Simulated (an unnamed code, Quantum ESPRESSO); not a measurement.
# MnSe (Fm-3m): electron–phonon coupling with Quantum ESPRESSO, part 2 of 4

Each step names its level of theory.

So far. Step 2 (Relaxing cell and atoms): The largest force is now zero by symmetry and the largest stress component 0.044 GPa. Step 3 (Ground state with pw.x): With these potentials, mesh and smearing the cell is at 1.7 GPa, so it is not at its own rest, or the cutoff leaves a Pulay stress. The relaxed cell has a = 5.223 Å (conventional setting).

**4. Second program, linear response: cold smearing of 0.2 eV**

Level of this step: DFT PBEsol, scalar-relativistic, plane waves, GBRV ultrasoft pseudopotentials (Quantum ESPRESSO).

ph.x gives each mode's frequency and linewidth; λ of a mode follows from Gaussian double-delta sums over the k mesh, here at four widths.

Input file ph.in:

```
phonons and couplings
&INPUTPH
  prefix          = 'x'
  outdir          = './tmp'
  tr2_ph          = 1.0d-15
  fildyn          = 'x.dyn'
  fildvscf        = 'dvscf'
  ldisp           = .true.
  nq1             = 2
  nq2             = 2
  nq3             = 2
  electron_phonon = 'simple'
  el_ph_ngauss    = 0
  el_ph_sigma     = 0.00734986
  el_ph_nsigma    = 4
  alpha_mix(1)    = 0.5
  amass(1)        = 54.938
  amass(2)        = 78.971
/
```

Command:

```sh
OMP_NUM_THREADS=1 mpirun -n 4 ph.x -nk 4 -in ph.in > ph.x.log
```

The log of the run:

```text
[banner, memory and clock lines left out]
Program PHONON v.7.5

     ./tmp/x.save/

     IMPORTANT: XC functional enforced from input :
     Exchange-correlation= PBESOL
                           (   1   4  10   8   0   0   0)
     Any further DFT definition will be discarded
     Please, verify this is what you really want

     G-vector sticks info

     Check: negative core charge=   -0.000019

     negative rho (up, down):  0.000E+00 1.454E-04
     Reading collected, re-writing distributed wavefunctions in ./tmp/

     Dynamical matrices for ( 2, 2, 2)  uniform grid of q-points
     (   3 q-points):
       N         xq(1)         xq(2)         xq(3)
       1   0.000000000   0.000000000   0.000000000
       2  -0.353553391  -0.353553391   0.353553391
       3  -0.707106781   0.000000000   0.000000000

     Number and degeneracy of irreps per q-point
       N         xq(1)         xq(2)         xq(3)   N irreps
       1   0.000000000   0.000000000   0.000000000       2
        3   3
       2  -0.353553391  -0.353553391   0.353553391       4
        1   2   1   2
       3  -0.707106781   0.000000000   0.000000000       4
        1   1   2   2

     Saving dvscf to file. Distribute only q points, not irreducible representations.

     Calculation of q =    0.0000000   0.0000000   0.0000000

     phonons and couplings

     bravais-lattice index     =            0
     lattice parameter (alat)  =       6.9789  a.u.
     unit-cell volume          =     240.3523 (a.u.)^3
     number of atoms/cell      =            2
     number of atomic types    =            2
     kinetic-energy cut-off    =      52.0000  Ry
     charge density cut-off    =     416.0000  Ry
     convergence threshold     =      1.0E-15
     beta                      =       0.5000
     number of iterations used =            4
     Exchange-correlation= PBESOL
                           (   1   4  10   8   0   0   0)

     celldm(1)=    6.97891  celldm(2)=    0.00000  celldm(3)=    0.00000
     celldm(4)=    0.00000  celldm(5)=    0.00000  celldm(6)=    0.00000

     crystal axes: (cart. coord. in units of alat)
               a(1) = (  0.0000  0.7071  0.7071 )
               a(2) = (  0.7071  0.0000  0.7071 )
               a(3) = (  0.7071  0.7071  0.0000 )

     reciprocal axes: (cart. coord. in units 2 pi/alat)
               b(1) = ( -0.7071  0.7071  0.7071 )
               b(2) = (  0.7071 -0.7071  0.7071 )
               b(3) = (  0.7071  0.7071 -0.7071 )

     Atoms inside the unit cell:

     Cartesian axes

     site n.  atom      mass           positions (alat units)
        1  Mn     54.9380   tau(    1) = (    0.00000    0.00000    0.00000  )
        2  Se     78.9710   tau(    2) = (    0.70711    0.70711    0.70711  )

     Computing dynamical matrix for
                    q = (   0.0000000   0.0000000   0.0000000 )

     49 Sym.Ops. (with q -> -q+G )

     G cutoff =  513.2266  (  34333 G-vectors)     FFT grid: ( 45, 45, 45)
     G cutoff =  256.6133  (  12051 G-vectors)  smooth grid: ( 36, 36, 36)

     number of k points=    58  Marzari-Vanderbilt smearing, width (Ry)=  0.0147

     PseudoPot. # 1 for Mn read from file:
     ./pseudo/Mn.upf
     Pseudo is Ultrasoft + core correction, Zval = 15.0
     Using radial grid of  859 points,  6 beta functions with:
                l(1) =   0
                l(2) =   0
                l(3) =   1
                l(4) =   1
                l(5) =   2
                l(6) =   2
     Q(r) pseudized with  8 coefficients,  rinner =    0.950   0.950   0.950
                                                       0.950   0.950

     PseudoPot. # 2 for Se read from file:
     ./pseudo/Se.upf
     Pseudo is Ultrasoft + core correction, Zval =  6.0
     Using radial grid of  877 points,  6 beta functions with:
                l(1) =   0
                l(2) =   0
                l(3) =   1
                l(4) =   1
                l(5) =   2
                l(6) =   2
     Q(r) pseudized with  8 coefficients,  rinner =    1.300   1.300   1.300
                                                       1.300   1.300

     Mode symmetry, O_h (m-3m)  point group:

     Atomic displacements:
     There are    2 irreducible representations

     Representation     1      3 modes -  To be done

     Representation     2      3 modes -  To be done

     Alpha used in Ewald sum =   2.8000

     negative rho (up, down):  0.000E+00 1.454E-04

     Representation #   1 modes #   1   2   3

     Self-consistent Calculation

     Pert. #  1: Fermi energy shift (Ry) =     2.7573E-25    -6.2693E-38
     Pert. #  2: Fermi energy shift (Ry) =     1.3786E-25    -7.8366E-38
     Pert. #  3: Fermi energy shift (Ry) =     5.5145E-25     7.8366E-38

      thresh= 1.000E-02 alpha_mix =  0.500 |ddv_scf|^2 =  3.106E-08

     Pert. #  1: Fermi energy shift (Ry) =    -3.0158E-26    -3.0612E-41
     Pert. #  2: Fermi energy shift (Ry) =    -6.2469E-26     1.0714E-40
     Pert. #  3: Fermi energy shift (Ry) =     3.0158E-26     7.6530E-41

      thresh= 1.762E-05 alpha_mix =  0.500 |ddv_scf|^2 =  3.698E-09

     Pert. #  1: Fermi energy shift (Ry) =     4.3082E-26     1.9132E-42
     Pert. #  2: Fermi energy shift (Ry) =     2.8542E-26    -1.1479E-41
     Pert. #  3: Fermi energy shift (Ry) =    -2.0464E-26    -7.6530E-42

      thresh= 6.081E-06 alpha_mix =  0.500 |ddv_scf|^2 =  3.265E-10

     Pert. #  1: Fermi energy shift (Ry) =     6.6778E-26     4.7831E-42
     Pert. #  2: Fermi energy shift (Ry) =     1.4002E-26    -2.3915E-42
     Pert. #  3: Fermi energy shift (Ry) =     0.0000E+00     2.3915E-42

      thresh= 1.807E-06 alpha_mix =  0.500 |ddv_scf|^2 =  8.062E-13

     Pert. #  1: Fermi energy shift (Ry) =    -5.3853E-26    -1.9132E-42
     Pert. #  2: Fermi energy shift (Ry) =    -1.9387E-26    -1.9132E-42
     Pert. #  3: Fermi energy shift (Ry) =     1.1848E-26     6.6963E-42

      thresh= 8.979E-08 alpha_mix =  0.500 |ddv_scf|^2 =  2.679E-14

     Pert. #  1: Fermi energy shift (Ry) =    -1.5079E-26     0.0000E+00
[...]
thresh= 1.637E-08 alpha_mix =  0.500 |ddv_scf|^2 =  1.434E-15

[...]
thresh= 3.787E-09 alpha_mix =  0.500 |ddv_scf|^2 =  8.468E-17

     End of self-consistent calculation

     Convergence has been achieved

     Representation #   2 modes #   4   5   6

     Self-consistent Calculation

[...]
thresh= 1.000E-02 alpha_mix =  0.500 |ddv_scf|^2 =  1.948E-06

[...]
thresh= 1.396E-04 alpha_mix =  0.500 |ddv_scf|^2 =  5.116E-08

[...]
thresh= 2.262E-05 alpha_mix =  0.500 |ddv_scf|^2 =  1.072E-09

[...]
1.300   1.300

     atomic species   valence    mass     pseudopotential
     Mn               15.00    54.93800     Mn( 1.00)
     Se                6.00    78.97100     Se( 1.00)

     Starting magnetic structure
     atomic species   magnetization
     Mn              0.285
     Se              0.000

     48 Sym. Ops., with inversion, found

   Cartesian axes

     site n.     atom                  positions (alat units)
         1        Mn     tau(   1) = (   0.0000000   0.0000000   0.0000000  )
         2        Se     tau(   2) = (   0.7071068   0.7071068   0.7071068  )

     number of k points=   118  Marzari-Vanderbilt smearing, width (Ry)=  0.0147

     Number of k-points >= 100: set verbosity='high' to print them.

     Dense  grid:    34333 G-vectors     FFT dimensions: (  45,  45,  45)

     Smooth grid:    12051 G-vectors     FFT dimensions: (  36,  36,  36)

     Check: negative core charge=   -0.000019

     The potential is recalculated from file :
     ./tmp/_ph0/x.q_3/x.save/charge-density

     negative rho (up, down):  0.000E+00 1.454E-04
     Starting wfcs are   17 atomic +    3 random wfcs

     Band Structure Calculation
     Davidson diagonalization with overlap

     ethr =  4.76E-11,  avg # of iterations = 21.4

     End of band structure calculation

     Number of k-points >= 100: set verbosity='high' to print the bands.

     the Fermi energy is    11.3449 ev

     Writing config to output data dir ./tmp/_ph0/x.q_3/x.save/ :
     XML data file

     phonons and couplings

     bravais-lattice index     =            0
     lattice parameter (alat)  =       6.9789  a.u.
     unit-cell volume          =     240.3523 (a.u.)^3
     number of atoms/cell      =            2
     number of atomic types    =            2
     kinetic-energy cut-off    =      52.0000  Ry
     charge density cut-off    =     416.0000  Ry
     convergence threshold     =      1.0E-15
     beta                      =       0.5000
     number of iterations used =            4
     Exchange-correlation= PBESOL
                           (   1   4  10   8   0   0   0)

     celldm(1)=    6.97891  celldm(2)=    0.00000  celldm(3)=    0.00000
     celldm(4)=    0.00000  celldm(5)=    0.00000  celldm(6)=    0.00000

     crystal axes: (cart. coord. in units of alat)
               a(1) = (  0.0000  0.7071  0.7071 )
               a(2) = (  0.7071  0.0000  0.7071 )
               a(3) = (  0.7071  0.7071  0.0000 )

     reciprocal axes: (cart. coord. in units 2 pi/alat)
               b(1) = ( -0.7071  0.7071  0.7071 )
               b(2) = (  0.7071 -0.7071  0.7071 )
               b(3) = (  0.7071  0.7071 -0.7071 )

     Atoms inside the unit cell:

     Cartesian axes

     site n.  atom      mass           positions (alat units)
        1  Mn     54.9380   tau(    1) = (    0.00000    0.00000    0.00000  )
        2  Se     78.9710   tau(    2) = (    0.70711    0.70711    0.70711  )

     Computing dynamical matrix for
                    q = (  -0.7071068   0.0000000   0.0000000 )

     17 Sym.Ops. (with q -> -q+G )

     G cutoff =  513.2266  (  34333 G-vectors)     FFT grid: ( 45, 45, 45)
     G cutoff =  256.6133  (  12051 G-vectors)  smooth grid: ( 36, 36, 36)

     number of k points=   236  Marzari-Vanderbilt smearing, width (Ry)=  0.0147

     PseudoPot. # 1 for Mn read from file:
     ./pseudo/Mn.upf
     Pseudo is Ultrasoft + core correction, Zval = 15.0
     Using radial grid of  859 points,  6 beta functions with:
[...]
l(5) =   2
                l(6) =   2
     Q(r) pseudized with  8 coefficients,  rinner =    0.950   0.950   0.950
                                                       0.950   0.950

     PseudoPot. # 2 for Se read from file:
     ./pseudo/Se.upf
     Pseudo is Ultrasoft + core correction, Zval =  6.0
     Using radial grid of  877 points,  6 beta functions with:
                l(1) =   0
                l(2) =   0
                l(3) =   1
                l(4) =   1
                l(5) =   2
                l(6) =   2
     Q(r) pseudized with  8 coefficients,  rinner =    1.300   1.300   1.300
                                                       1.300   1.300

     Mode symmetry, D_4h(4/mmm) point group:

     Atomic displacements:
     There are    4 irreducible representations

     Representation     1      1 modes -  To be done

     Representation     2      1 modes -  To be done

     Representation     3      2 modes -  To be done

     Representation     4      2 modes -  To be done

     Alpha used in Ewald sum =   2.8000

     negative rho (up, down):  0.000E+00 1.454E-04

     Representation #   1 mode #   1

     Self-consistent Calculation

[...]
End of self-consistent calculation

     Convergence has been achieved

     Representation #   2 mode #   2

     Self-consistent Calculation

[...]
End of self-consistent calculation

     Convergence has been achieved

     Representation #   3 modes #   3   4

     Self-consistent Calculation

[...]
End of self-consistent calculation

     Convergence has been achieved

     Representation #   4 modes #   5   6

     Self-consistent Calculation

      thresh= 1.000E-02 alpha_mix =  0.500 |ddv_scf|^2 =  7.145E-06

      thresh= 2.673E-04 alpha_mix =  0.500 |ddv_scf|^2 =  1.385E-07

      thresh= 3.722E-05 alpha_mix =  0.500 |ddv_scf|^2 =  8.606E-09

      thresh= 9.277E-06 alpha_mix =  0.500 |ddv_scf|^2 =  2.371E-10

      thresh= 1.540E-06 alpha_mix =  0.500 |ddv_scf|^2 =  1.562E-12

      thresh= 1.250E-07 alpha_mix =  0.500 |ddv_scf|^2 =  9.780E-14

      thresh= 3.127E-08 alpha_mix =  0.500 |ddv_scf|^2 =  5.339E-15

      thresh= 7.307E-09 alpha_mix =  0.500 |ddv_scf|^2 =  3.360E-16

     End of self-consistent calculation

     Convergence has been achieved

     Number of q in the star =    3
     List of q in the star:
          1  -0.707106781   0.000000000   0.000000000
          2   0.000000000   0.000000000  -0.707106781
          3   0.000000000  -0.707106781   0.000000000

     Diagonalizing the dynamical matrix

     q = (   -0.707106781   0.000000000   0.000000000 )

 **************************************************************************
     freq (    1) =       1.685473 [THz] =      56.221338 [cm-1]
     freq (    2) =       1.685473 [THz] =      56.221338 [cm-1]
     freq (    3) =       1.829498 [THz] =      61.025496 [cm-1]
     freq (    4) =       5.953014 [THz] =     198.571174 [cm-1]
     freq (    5) =       5.953014 [THz] =     198.571174 [cm-1]
     freq (    6) =       6.286505 [THz] =     209.695237 [cm-1]
 **************************************************************************

     Mode symmetry, D_4h(4/mmm) point group:

     freq (   1-   2) =         56.2  [cm-1]   --> E_u  X_5' M_5'
     freq (   3-   3) =         61.0  [cm-1]   --> A_2u X_4' M_4'
     freq (   4-   5) =        198.6  [cm-1]   --> E_u  X_5' M_5'
     freq (   6-   6) =        209.7  [cm-1]   --> A_2u X_4' M_4'

     Gaussian Broadening:   0.007 Ry, ngauss=   0
     DOS =  9.527867 states/spin/Ry/Unit Cell at Ef= 11.324831 eV
     double delta at Ef =245.603553
[...]
Gaussian Broadening:   0.015 Ry, ngauss=   0
     DOS =  9.402758 states/spin/Ry/Unit Cell at Ef= 11.340133 eV
     double delta at Ef =244.369703
[...]
Gaussian Broadening:   0.022 Ry, ngauss=   0
     DOS =  8.807578 states/spin/Ry/Unit Cell at Ef= 11.342258 eV
     double delta at Ef =209.187341
[...]
lambda(    5)=  0.0346   gamma=   10.32 GHz
     lambda(    6)=  0.0255   gamma=    8.47 GHz

     Gaussian Broadening:   0.029 Ry, ngauss=   0
     DOS =  8.499152 states/spin/Ry/Unit Cell at Ef= 11.334192 eV
     double delta at Ef =188.807102
     lambda(    1)=  0.2386   gamma=    5.50 GHz
     lambda(    2)=  0.2386   gamma=    5.50 GHz
     lambda(    3)=  0.6276   gamma=   17.05 GHz
     lambda(    4)=  0.0378   gamma=   10.87 GHz
     lambda(    5)=  0.0378   gamma=   10.87 GHz
     lambda(    6)=  0.0226   gamma=    7.26 GHz
```

This step gave:

```yaml
highest_frequency_solved_or_plainly_interpolated: 209.7 cm⁻¹
omega_log_against_width: 9.496, 9.463, 9.651, 10.04 meV, at widths 0.1 to 0.4 eV
```

As ph.x prints them, no sum rule imposed; at the zone centre the sum is no linewidth. Double-delta sums:

```
q1   q2   q3  star  mode  omega (meV)  lambda_q, sigma 0.1 eV  lambda_q, sigma 0.2 eV  lambda_q, sigma 0.3 eV  lambda_q, sigma 0.4 eV  half width at sigma 0.2 (meV)
 0    0    0     1     1        1.078                       0                       0                       0                       0                        4.14e-5
 0    0    0     1     2        1.078                       0                       0                       0                       0                        4.14e-5
 0    0    0     1     3        1.078                       0                       0                       0                       0                        4.14e-5
 0    0    0     1     4         24.1                 2.00e-4                  0.0038                  0.0065                  0.0126                       0.004756
 0    0    0     1     5         24.1                 2.00e-4                  0.0038                  0.0065                  0.0126                       0.004756
 0    0    0     1     6         24.1                 2.00e-4                  0.0038                  0.0065                  0.0126                       0.004756
 0    0  0.5     4     1        14.08                  0.3891                  0.1526                  0.0988                  0.0864                        0.06563
 0    0  0.5     4     2        14.08                  0.3891                  0.1526                  0.0988                  0.0864                        0.06563
 0    0  0.5     4     3        18.18                  0.0545                   0.035                  0.0311                  0.0322                        0.02514
 0    0  0.5     4     4        18.18                  0.0545                   0.035                  0.0311                  0.0322                        0.02514
 0    0  0.5     4     5        21.15                  0.0237                  0.0226                  0.0192                  0.0194                        0.02196
 0    0  0.5     4     6         23.6                  0.0918                  0.1111                  0.1009                  0.0999                         0.1344
 0  0.5  0.5     3     1        6.971                  0.1733                  0.2728                  0.2548                  0.2386                        0.02878
 0  0.5  0.5     3     2        6.971                  0.1733                  0.2728                  0.2548                  0.2386                        0.02878
 0  0.5  0.5     3     3        7.566                   2.742                   1.388                  0.8899                  0.6276                         0.1725
 0  0.5  0.5     3     4        24.62                  0.0216                  0.0324                  0.0346                  0.0378                         0.0426
 0  0.5  0.5     3     5        24.62                  0.0216                  0.0324                  0.0346                  0.0378                         0.0426
 0  0.5  0.5     3     6           26                  0.0491                  0.0327                  0.0255                  0.0226                        0.04793
```

Mean over the q mesh without its centre; few wavevectors enter, so none of the widths can be taken as converged. Table of coupling constant λ, lambda by Gaussian width:

```csv
Gaussian width (eV),"coupling constant λ, lambda"
0.100,1.94
0.200,1.16
0.300,0.858
0.400,0.719
```

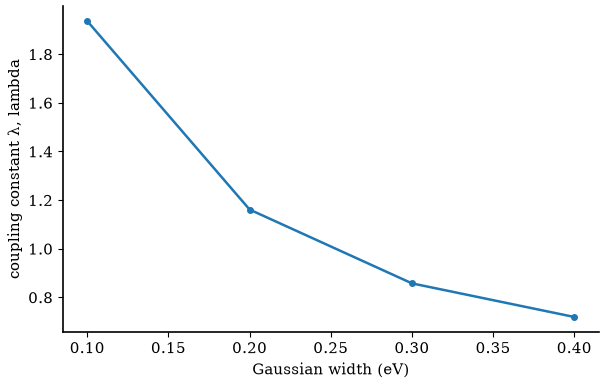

Coupling constant λ, lambda against Gaussian width.

λ runs from 1.94 at 0.1 eV to 0.719 at 0.4 eV.

[end of part 2 of 4]

[Logs are printed without paths, hosts, clocks, repeated set-up lines and the standing remarks that a program may print on its own settings, such as how far it seeks lower states.]

[Hosts, paths, dates, database ids (printed as entryN), source tags and the programs' standing remarks are cut or masked in the printed files.]
